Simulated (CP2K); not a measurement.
**PBE/def2-SVP run of C4H4O (furan)**

What is the vertical ionisation energy of C4H4O (furan) at PBE/def2-SVP? 

The results are computed with CP2K 2026.2.

**Experimental background.**

From NIST CCCBDB, for the gas: dipole moment 0.66 D.

The runs below are set against these values where they give the same quantity.

## 1. The system as given

C4H4O: 9 atoms, total charge 0, spin state singlet. As SMILES, `c1ccoc1`. The shape is that of a PBE0-D4/def2-TZVP optimisation.

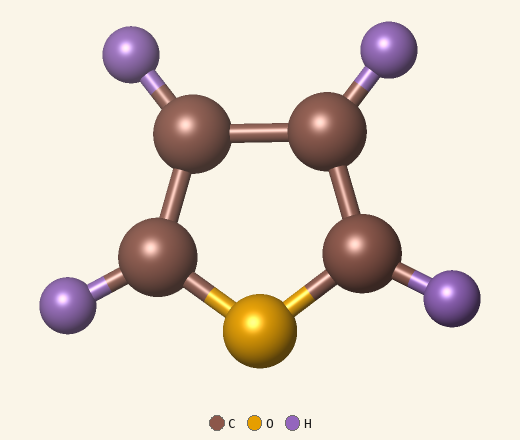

Viewed from a chosen angle; carbon brown, oxygen amber, hydrogen purple.

## 2. The energy at PBE/def2-SVP

The input, molecule.xyz:

```xyz
9

C      0.281100     0.977400    -0.084000
C      0.817600    -0.248800    -0.579600
C     -0.000500    -1.224800    -0.122600
O     -1.001000    -0.697400     0.616400
C     -0.817300     0.641100     0.630900
H      0.663600     1.973100    -0.240900
H      1.694300    -0.382300    -1.192800
H     -0.006600    -2.296600    -0.230700
H     -1.542600     1.212000     1.186300
```

The input, job.inp:

```
&GLOBAL
    PROJECT_NAME job
    RUN_TYPE ENERGY
    PRINT_LEVEL MEDIUM
&END GLOBAL
&FORCE_EVAL
    METHOD QS
    &DFT
        BASIS_SET_FILE_NAME ./def2_svp.basis
        POTENTIAL_FILE_NAME POTENTIAL
        CHARGE 0
        MULTIPLICITY 1
        &QS
            METHOD GAPW
            EPS_DEFAULT 1.0E-10
        &END QS
        &MGRID
            CUTOFF 280
            REL_CUTOFF 50
            NGRIDS 4
        &END MGRID
        &POISSON
            PERIODIC NONE
            POISSON_SOLVER MULTIPOLE
        &END POISSON
        &SCF
            SCF_GUESS ATOMIC
            EPS_SCF 1.0E-07
            MAX_SCF 150
            ADDED_MOS 10
            &DIAGONALIZATION
                ALGORITHM STANDARD
            &END DIAGONALIZATION
            &MIXING
                METHOD DIRECT_P_MIXING
                ALPHA 0.4
            &END MIXING
        &END SCF
        &XC
            &XC_FUNCTIONAL
                &GGA_X_PBE
                &END GGA_X_PBE
                &GGA_C_PBE
                &END GGA_C_PBE
            &END XC_FUNCTIONAL
        &END XC
        &PRINT
            &MOMENTS
                PERIODIC F
                REFERENCE COM
                MAX_MOMENT 1
            &END MOMENTS
            &MO ON
                ENERGIES T
                OCCUPATION_NUMBERS T
                NDIGITS 6
                &EACH
                    QS_SCF 0
                &END EACH
                ADD_LAST NUMERIC
            &END MO
            &LOWDIN ON
            &END LOWDIN
            &HIRSHFELD OFF
            &END HIRSHFELD
        &END PRINT
    &END DFT
    &SUBSYS
        &CELL
            ABC [angstrom] 10.2 11.3 9.4
            PERIODIC NONE
        &END CELL
        &TOPOLOGY
            COORD_FILE_NAME molecule.xyz
            COORD_FILE_FORMAT XYZ
            &CENTER_COORDINATES
            &END CENTER_COORDINATES
        &END TOPOLOGY
        &KIND C
            BASIS_SET def2-SVP
            POTENTIAL ALL
            LEBEDEV_GRID 194
            RADIAL_GRID 100
        &END KIND
        &KIND O
            BASIS_SET def2-SVP
            POTENTIAL ALL
            LEBEDEV_GRID 194
            RADIAL_GRID 100
        &END KIND
        &KIND H
            BASIS_SET def2-SVP
            POTENTIAL ALL
            LEBEDEV_GRID 194
            RADIAL_GRID 100
        &END KIND
    &END SUBSYS
&END FORCE_EVAL
```

On the command line:

```bash
$ OMP_NUM_THREADS=1 cp2k.psmp -i job.inp -o job.out
```

What it wrote:

```text
CP2K| version string:                                       CP2K version 2026.2
[...]
 GLOBAL| Method name                                                        CP2K
[...]
 GLOBAL| Run type                                                         ENERGY
[...]
 DFT| Spin restricted Kohn-Sham (RKS) calculation                            RKS
 DFT| Multiplicity                                                             1
[...]
 DFT| Charge                                                                   0
[...]
 FUNCTIONAL| GGA_X_PBE:
[...]
 FUNCTIONAL| GGA_C_PBE:
[...]
 QS| Method:                                                                GAPW
[...]
 QS| Density cutoff [a.u.]:                                                140.0
[...]
 QS| Relative density cutoff [a.u.]:                                        25.0
[...]
                             - Atoms:                                          9
[...]
                             - Spherical basis functions:                     90
[...]
 Number of electrons:                                                         36
[...]
     1 P_Mix/Diag. 0.40E+00    1.0     0.39030759      -230.6818158893 -2.31E+02
[...]
    17 DIIS/Diag.  0.21E-06    1.0     0.00000008      -229.5785275225  3.13E-13
  *** SCF run converged in    17 steps ***
[...]
  Overlap energy of the core charge distribution:               0.00001166849972
  Self energy of the core charge distribution:               -195.00300253955095
  Core Hamiltonian energy:                                    -33.41771250820420
  Hartree energy:                                              70.53802881542398
  Exchange-correlation energy:                                -13.08836762223481
[...]
                     Mulliken Population Analysis
 #  Atom  Element  Kind  Atomic population                           Net charge
       1     C        1          6.028353                             -0.028353
       2     C        1          6.028254                             -0.028254
       3     C        1          5.895312                              0.104688
       4     O        2          8.168294                             -0.168294
       5     C        1          5.895334                              0.104666
       6     H        3          1.002280                             -0.002280
       7     H        3          1.001335                             -0.001335
       8     H        3          0.990709                              0.009291
       9     H        3          0.990129                              0.009871
 # Total charge                             36.000000                 -0.000000
[...]
  Dipole moment [Debye]
    X=  0.3325171E+00 Y=  0.2263976E+00 Z= -0.2028573E+00  Total=      0.4505270
 ENERGY| Total FORCE_EVAL ( QS ) energy [hartree]           -229.578527522508494
[...]
```

It took 18 s on 1 thread of Arm Neoverse V1, shared host; peak memory 0.6 GiB.

## 3. The doublet cation

molecule.xyz is that of step 2.

The input, calc.inp:

```
&GLOBAL
  PROJECT_NAME calc
  RUN_TYPE ENERGY
  PRINT_LEVEL MEDIUM
&END GLOBAL

&FORCE_EVAL
  METHOD QUICKSTEP
  &DFT
    BASIS_SET_FILE_NAME ./def2_svp.basis
    POTENTIAL_FILE_NAME POTENTIAL
    CHARGE 1
    MULTIPLICITY 2
    UKS T
    ! Quickstep
    &QS
      METHOD GAPW
      EPS_DEFAULT 1.0E-10
    &END QS
    ! real-space grids
    &MGRID
      CUTOFF 280
      REL_CUTOFF 50
      NGRIDS 4
    &END MGRID
    ! isolated system
    &POISSON
      PERIODIC NONE
      POISSON_SOLVER MULTIPOLE
    &END POISSON
    &SCF
      SCF_GUESS ATOMIC
      EPS_SCF 1.0E-06
      MAX_SCF 30
      &OT
        MINIMIZER CG
        PRECONDITIONER FULL_ALL
      &END OT
      &OUTER_SCF
        EPS_SCF 1.0E-06
        MAX_SCF 10
      &END OUTER_SCF
    &END SCF
    ! functional
    &XC
      &XC_FUNCTIONAL
        &GGA_X_PBE
        &END GGA_X_PBE
        &GGA_C_PBE
        &END GGA_C_PBE
      &END XC_FUNCTIONAL
    &END XC
    &PRINT
      &MOMENTS
        PERIODIC F
        REFERENCE COM
        MAX_MOMENT 1
      &END MOMENTS
      &MO_CUBES
        NLUMO 1
        NHOMO -1
        WRITE_CUBE F
      &END MO_CUBES
      &LOWDIN ON
      &END LOWDIN
      &HIRSHFELD OFF
      &END HIRSHFELD
      &MO_MOLDEN ON
        NDIGITS 8
        NLUMO 1
      &END MO_MOLDEN
    &END PRINT
  &END DFT
  ! structure
  &SUBSYS
    &CELL
      ABC 10.2 11.3 9.4
      PERIODIC NONE
    &END CELL
    &TOPOLOGY
      COORD_FILE_NAME molecule.xyz
      COORD_FILE_FORMAT XYZ
      &CENTER_COORDINATES
      &END CENTER_COORDINATES
    &END TOPOLOGY
    &KIND C
      BASIS_SET def2-SVP
      POTENTIAL ALL
      LEBEDEV_GRID 194
      RADIAL_GRID 100
    &END KIND
    &KIND O
      BASIS_SET def2-SVP
      POTENTIAL ALL
      LEBEDEV_GRID 194
      RADIAL_GRID 100
    &END KIND
    &KIND H
      BASIS_SET def2-SVP
      POTENTIAL ALL
      LEBEDEV_GRID 194
      RADIAL_GRID 100
    &END KIND
  &END SUBSYS
&END FORCE_EVAL
```

On the command line:

```bash
$ OMP_NUM_THREADS=1 cp2k.psmp -i calc.inp -o calc.out
```

What it wrote, cut to the lines that bear on the results:

```text
CP2K| version string:                                       CP2K version 2026.2
[...]
 GLOBAL| Method name                                                        CP2K
[...]
 GLOBAL| Run type                                                         ENERGY
[...]
 DFT| Spin unrestricted (spin-polarized) Kohn-Sham calculation               UKS
 DFT| Multiplicity                                                             2
[...]
 DFT| Charge                                                                   1
[...]
 FUNCTIONAL| GGA_X_PBE:
[...]
 FUNCTIONAL| GGA_C_PBE:
[...]
 QS| Method:                                                                GAPW
[...]
 QS| Density cutoff [a.u.]:                                                140.0
[...]
 QS| Relative density cutoff [a.u.]:                                        25.0
[...]
                             - Atoms:                                          9
[...]
                             - Spherical basis functions:                     90
[...]
 Number of electrons:                                                         18
[...]
     1 OT CG       0.15E+00    1.8     0.20419073      -214.7735814078 -2.15E+02
[...]
    10 OT CG       0.22E+00    1.9     0.00000048      -229.2496435902 -4.18E-10
  *** SCF run converged in    10 steps ***
[...]
  Overlap energy of the core charge distribution:               0.00001166849972
  Self energy of the core charge distribution:               -195.00300253955095
  Core Hamiltonian energy:                                    -33.72593934113772
  Hartree energy:                                              70.86310937664447
  Exchange-correlation energy:                                -12.77259060382075
[...]
                     Mulliken Population Analysis
 #  Atom  Element  Kind  Atomic population (alpha,beta) Net charge  Spin moment
       1     C        1         3.019050     2.938638     0.042312     0.080412
       2     C        1         3.019361     2.938342     0.042297     0.081018
       3     C        1         3.099219     2.622233     0.278548     0.476986
       4     O        2         4.026936     4.089530    -0.116466    -0.062594
       5     C        1         3.099308     2.622425     0.278267     0.476883
[...]
  Dipole moment [Debye]
    X=  0.9361038E+00 Y=  0.6376502E+00 Z= -0.5716437E+00  Total=      1.2687256
[...]
 HOMO - LUMO gap [eV] :    1.402661
 ENERGY| Total FORCE_EVAL ( QS ) energy [hartree]           -229.249643590241703
[...]
```

It took 2 min on 1 thread of Arm Neoverse V1, shared host; peak memory 0.74 GiB.

## 4. Results

At PBE/def2-SVP:

```
                                          quantity          value
                       singlet C4H4O: total energy  -229.57853 Eh
                      singlet C4H4O: dipole moment         0.45 D
                        singlet C4H4O: HOMO energy       -5.56 eV
                        singlet C4H4O: LUMO energy       -0.47 eV
                      singlet C4H4O: HOMO–LUMO gap        5.09 eV
                      doublet cation: total energy  -229.24964 Eh
doublet cation: HOMO energy (highest over α and β)      -13.56 eV
 doublet cation: LUMO energy (lowest over α and β)      -12.32 eV
                              doublet cation: ⟨S²⟩          0.756
vertical ionisation energy (to the doublet cation)       8.949 eV
```

In words: Removing an electron at fixed nuclei costs 8.95 eV (206 kcal/mol). The negative HOMO energy of the first species, 5.56 eV, lies 3.39 eV below that difference. At PBE/def2-SVP: The measured dipole moment is 0.66 D (NIST CCCBDB); the computed value is 0.21 D (32 %) too low.
